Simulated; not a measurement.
**SiPH₅: geometry relaxation**

System: SiPH₅.
Method: RKS PBE0-D4/def2-TZVP.

Figures and captions count atoms from 1; the log counts them from 0 in places.

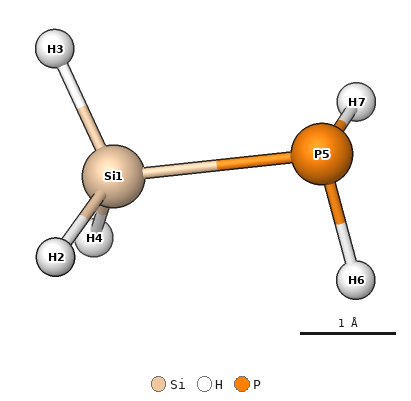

**Figure 1.** The structure as given in the input (ball-and-stick view, seen at a tilt; atoms are numbered from 1 in the order of the input). Bond lengths as drawn: H–P 1.42 Å, H–Si 1.48 to 1.49 Å and P–Si 2.26 Å.

## Input file
```yaml
crystal:
  periodic: [false, false, false]
  atoms:
    - {symbol: Si, position_ang: [-0.976179, -0.120765, -0.805496]}
    - {symbol: H, position_ang: [-1.748978, -0.516584, 0.397715]}
    - {symbol: H, position_ang: [-1.017207, 1.349421, -0.987662]}
    - {symbol: H, position_ang: [-1.568509, -0.782539, -1.998880]}
    - {symbol: P, position_ang: [1.173804, -0.732152, -0.476103]}
    - {symbol: H, position_ang: [0.940078, -2.122110, -0.639673]}
    - {symbol: H, position_ang: [1.578119, -0.532220, -1.820968]}
basis:
  gaussian: {orbitals: def2-TZVP}
hamiltonian: {xc: pbe0, dispersion: d4}
relax: {f_tol: 0.005, max_steps: 200}
```

Run as:
```bash
dft run in.yaml --threads 4 --pin off --events-out ev --progress --plain --max-ram 9574MiB
```

## Output
```
Functional definition: PBE0
  name "PBE0"
  cite "Adamo & Barone, J. Chem. Phys. 110, 6158 (1999) doi:10.1063/1.478522"
  cite "Perdew, Burke & Ernzerhof, Phys. Rev. Lett. 77, 3865 (1996) doi:10.1103/PhysRevLett.77.3865"
  parent pbe
  parameter a = 0.25
  parameter kappa = 0.804
  parameter beta = 0.06672455060314922
  exchange = (1 - a)*pbe_x(kappa = kappa, mu = beta*pi^2/3) + a*exact_x
  correlation = pbe_c(beta = beta)
770 factors; their error is unknown
mean field evaluation 1: about -17240.6738 eV, gradient 1.2e1 eV
mean field evaluation 2: about -17241.0169 eV, gradient 8.1e0 eV
mean field evaluation 4: about -17241.1886 eV, gradient 3.0e-1 eV
mean field evaluation 8: about -17241.2311 eV, gradient 3.5e-3 eV
mean field -17241.23106963 eV, -633.6035552827 hartree, gradient 3.6e-5 eV, S^2 0.000000; 0 other end points of the search recorded, 0 dependent functions left out
the calculation of the forces begins
reference -17241.23109970 eV, -633.6035563876 hartree; 17, 17 occupied and 87, 87 virtual orbitals, 770 factors
relax step   1: F+E_penalty+E_count = -17241.33159905 eV  Δ(F+E_penalty+E_count) = +0.000e0 eV  max|allowed force component| = 2.427e-1 eV/Å  Δτ_max = 0.0000 Å  (22 SCF iters, accepted)
these checks for a lower state are left out or cut short: starts, cluster_reference, orbital_swaps, neighbouring_geometries, increment
770 factors; their error is unknown
mean field evaluation 16: about -17241.2320 eV, gradient 8.9e-2 eV
mean field -17241.23203360 eV, -633.6035907081 hartree, gradient 1.7e-5 eV, S^2 0.000000; 0 other end points of the search recorded, 0 dependent functions left out
the calculation of the forces begins
reference -17241.23206349 eV, -633.6035918063 hartree; 17, 17 occupied and 87, 87 virtual orbitals, 770 factors
relax step   2: F+E_penalty+E_count = -17241.33277152 eV  Δ(F+E_penalty+E_count) = -1.172e-3 eV  max|allowed force component| = 1.512e-1 eV/Å  Δτ_max = 0.0387 Å  (25 SCF iters, accepted)
these checks for a lower state are left out or cut short: starts, cluster_reference, orbital_swaps, neighbouring_geometries, increment
770 factors; their error is unknown
mean field -17241.23728728 eV, -633.6037837772 hartree, gradient 2.6e-5 eV, S^2 0.000000; 0 other end points of the search recorded, 0 dependent functions left out
the calculation of the forces begins
reference -17241.23731724 eV, -633.6037848781 hartree; 17, 17 occupied and 87, 87 virtual orbitals, 770 factors
relax step   3: F+E_penalty+E_count = -17241.33790703 eV  Δ(F+E_penalty+E_count) = -5.136e-3 eV  max|allowed force component| = 2.579e-2 eV/Å  Δτ_max = 0.0209 Å  (25 SCF iters, accepted)
these checks for a lower state are left out or cut short: starts, cluster_reference, orbital_swaps, neighbouring_geometries, increment
770 factors; their error is unknown
mean field evaluation 32: about -17241.2373 eV, gradient 7.9e-6 eV
mean field -17241.23726024 eV, -633.6037827835 hartree, gradient 7.9e-6 eV, S^2 0.000000; 0 other end points of the search recorded, 0 dependent functions left out
the calculation of the forces begins
reference -17241.23729019 eV, -633.6037838842 hartree; 17, 17 occupied and 87, 87 virtual orbitals, 770 factors
relax step   4: F+E_penalty+E_count = -17241.33791377 eV  Δ(F+E_penalty+E_count) = -6.737e-6 eV  max|allowed force component| = 2.157e-2 eV/Å  Δτ_max = 0.0043 Å  (21 SCF iters, accepted)
these checks for a lower state are left out or cut short: starts, cluster_reference, orbital_swaps, neighbouring_geometries, increment
770 factors; their error is unknown
mean field -17241.23731997 eV, -633.6037849787 hartree, gradient 8.4e-5 eV, S^2 0.000000; 0 other end points of the search recorded, 0 dependent functions left out
the calculation of the forces begins
reference -17241.23734993 eV, -633.6037860793 hartree; 17, 17 occupied and 87, 87 virtual orbitals, 770 factors
relax step   5: F+E_penalty+E_count = -17241.33795843 eV  Δ(F+E_penalty+E_count) = -4.466e-5 eV  max|allowed force component| = 6.292e-3 eV/Å  Δτ_max = 0.0021 Å  (17 SCF iters, accepted)
these checks for a lower state are left out or cut short: starts, cluster_reference, orbital_swaps, neighbouring_geometries, increment
770 factors; their error is unknown
mean field -17241.23731938 eV, -633.6037849566 hartree, gradient 2.9e-5 eV, S^2 0.000000; 0 other end points of the search recorded, 0 dependent functions left out
the calculation of the forces begins
reference -17241.23734932 eV, -633.6037860573 hartree; 17, 17 occupied and 87, 87 virtual orbitals, 770 factors
relax step   6: F+E_penalty+E_count = -17241.33796169 eV  Δ(F+E_penalty+E_count) = -3.261e-6 eV  max|allowed force component| = 1.189e-3 eV/Å  Δτ_max = 0.0006 Å  (17 SCF iters, accepted)
```

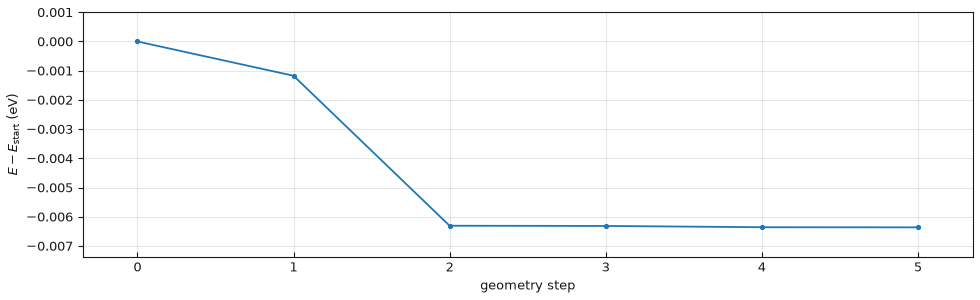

**Figure 2.** Progress of the relaxation, step by step (the first geometry is step 0 here and step 1 in the log).

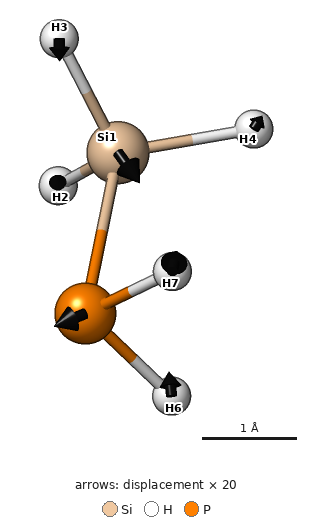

**Figure 3.** The starting structure with the displacements as black arrows, magnified 20 times (ball-and-stick view, seen at an oblique angle). The two geometries are laid on each other by the best rigid fit. The largest move after the best rigid fit is that of Si1, 0.022 Å. Largest moves by element: Si 0.022 Å, H 0.020 Å, P 0.020 Å. Among the contacts that change: Si1–P5 2.259 → 2.255 Å. The energy falls by 0.006 eV in 5 geometry steps. The largest force component goes from 0.24 to 0.0012 eV/Å. (Atoms are counted from 1 in the order of the input.)

```
770 factors; their error is unknown
mean field -17241.23731938 eV, -633.6037849566 hartree, gradient 2.9e-5 eV, S^2 0.000000; 1 other end points of the search recorded, 0 dependent functions left out
the calculation of the forces begins
reference -17241.23734932 eV, -633.6037860573 hartree; 17, 17 occupied and 87, 87 virtual orbitals, 770 factors
Total energy: -17241.33799164 eV, -633.6074845943 hartree
Atom 0 at    -0.961855    -0.136274    -0.813082 Å, force    -0.000558     0.000230     0.000068 eV/Å
Atom 1 at    -1.744764    -0.510220     0.393435 Å, force    -0.000212     0.000182    -0.000153 eV/Å
Atom 2 at    -1.012385     1.339264    -0.982427 Å, force    -0.000279     0.000031    -0.000068 eV/Å
Atom 3 at    -1.574569    -0.780071    -2.004648 Å, force     0.000098    -0.000015     0.000036 eV/Å
Atom 4 at     1.186128    -0.726128    -0.462295 Å, force     0.001189    -0.000366     0.000399 eV/Å
Atom 5 at     0.930889    -2.112313    -0.642195 Å, force    -0.000070    -0.000297    -0.000005 eV/Å
Atom 6 at     1.557684    -0.531207    -1.819854 Å, force    -0.000168     0.000235    -0.000278 eV/Å
Dipole moment:    -0.051579    -0.065102    -0.114911 e Å
```

## Trajectory as extended XYZ (Å, eV, eV/Å), 6 frames, from step=1 to step=6
```
7
Properties=species:S:1:pos:R:3:forces:R:3 step=1 energy=-17241.33160
Si   -0.9762   -0.1208   -0.8055    0.1454  -0.2427  -0.1619
H    -1.7490   -0.5166    0.3977   -0.0210   0.0448   0.0351
H    -1.0172    1.3494   -0.9877   -0.0211   0.0579   0.0293
H    -1.5685   -0.7825   -1.9989   -0.0594   0.0539   0.0172
P     1.1738   -0.7322   -0.4761    0.0741   0.1001   0.1749
H     0.9401   -2.1221   -0.6397   -0.0585  -0.0039  -0.0452
H     1.5781   -0.5322   -1.8210   -0.0596  -0.0101  -0.0494
7
Properties=species:S:1:pos:R:3:forces:R:3 step=2 energy=-17241.33277
Si   -0.9542   -0.1472   -0.8234   -0.0023   0.0785   0.1087
H    -1.7276   -0.5165    0.3897   -0.0358  -0.0096   0.0047
H    -0.9984    1.3279   -0.9846   -0.0255   0.0369  -0.0191
H    -1.5934   -0.7776   -2.0100    0.0764  -0.0242   0.0104
P     1.1962   -0.7213   -0.4510   -0.1512  -0.0186  -0.0945
H     0.9131   -2.1009   -0.6383    0.0728  -0.0377  -0.0004
H     1.5455   -0.5213   -1.8134    0.0657  -0.0254  -0.0097
7
Properties=species:S:1:pos:R:3:forces:R:3 step=3 energy=-17241.33791
Si   -0.9627   -0.1355   -0.8140    0.0168  -0.0258  -0.0083
H    -1.7423   -0.5115    0.3935   -0.0076   0.0037   0.0064
H    -1.0128    1.3391   -0.9837   -0.0027   0.0151   0.0011
H    -1.5789   -0.7795   -2.0045    0.0097   0.0041   0.0074
P     1.1863   -0.7264   -0.4620   -0.0167   0.0070   0.0012
H     0.9302   -2.1123   -0.6423    0.0012  -0.0028  -0.0022
H     1.5612   -0.5308   -1.8182   -0.0008  -0.0013  -0.0056
7
Properties=species:S:1:pos:R:3:forces:R:3 step=4 energy=-17241.33791
Si   -0.9612   -0.1365   -0.8132   -0.0167   0.0021  -0.0071
H    -1.7443   -0.5103    0.3930   -0.0007  -0.0025   0.0038
H    -1.0126    1.3389   -0.9817    0.0005   0.0047  -0.0021
H    -1.5746   -0.7801   -2.0047    0.0014   0.0012   0.0013
P     1.1855   -0.7257   -0.4629    0.0176  -0.0186  -0.0116
H     0.9296   -2.1131   -0.6406    0.0065   0.0216  -0.0034
H     1.5587   -0.5302   -1.8210   -0.0086  -0.0085   0.0191
7
Properties=species:S:1:pos:R:3:forces:R:3 step=5 energy=-17241.33796
Si   -0.9618   -0.1362   -0.8132   -0.0056   0.0023   0.0006
H    -1.7446   -0.5104    0.3937    0.0023   0.0019  -0.0047
H    -1.0126    1.3396   -0.9826    0.0004  -0.0063   0.0010
H    -1.5751   -0.7800   -2.0049    0.0025   0.0017   0.0036
P     1.1861   -0.7262   -0.4623    0.0011   0.0014   0.0009
H     0.9311   -2.1124   -0.6421   -0.0006  -0.0010  -0.0006
H     1.5581   -0.5312   -1.8197   -0.0001  -0.0001  -0.0009
7
Properties=species:S:1:pos:R:3:forces:R:3 step=6 energy=-17241.33796
Si   -0.9619   -0.1363   -0.8131   -0.0006   0.0002   0.0001
H    -1.7448   -0.5102    0.3934   -0.0002   0.0002  -0.0002
H    -1.0124    1.3393   -0.9824   -0.0003   0.0000  -0.0001
H    -1.5746   -0.7801   -2.0046    0.0001   0.0000   0.0000
P     1.1861   -0.7261   -0.4623    0.0012  -0.0004   0.0004
H     0.9309   -2.1123   -0.6422   -0.0001  -0.0003   0.0000
H     1.5577   -0.5312   -1.8199   -0.0002   0.0002  -0.0003
```

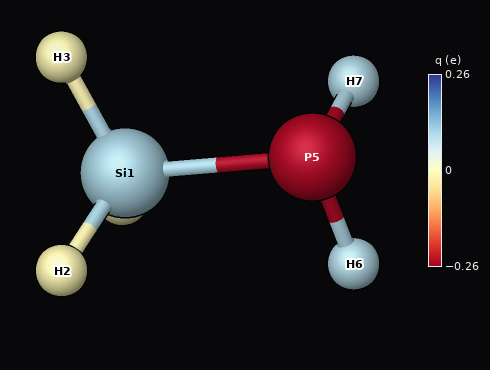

**Figure 4.** Mulliken charges, as the colour of each atom (ball-and-stick view, seen at a tilt; atoms are numbered from 1 in the order of the input; Mulliken charges depend strongly on the basis). By element: Si +0.10, H −0.01 to +0.09 and P −0.25 e.

## Results in brief

| quantity | value |
| --- | --- |
| outcome | converged |
| total energy | −17241.3380 eV |
| mean-field energy | −17241.2373 eV |
| dispersion energy | −0.1006 eV |
| SCF solution under orbital rotations | stable |
| largest force (length of the vector) at the end | 0.001 eV/Å |
| dipole moment | 0.68 D |
| hardware | 4 threads of AMD EPYC, 31 GiB of memory available, shared host |
| wall time | 8.5 s (CPU time 30 s) |
| peak memory | 0.44 GiB |
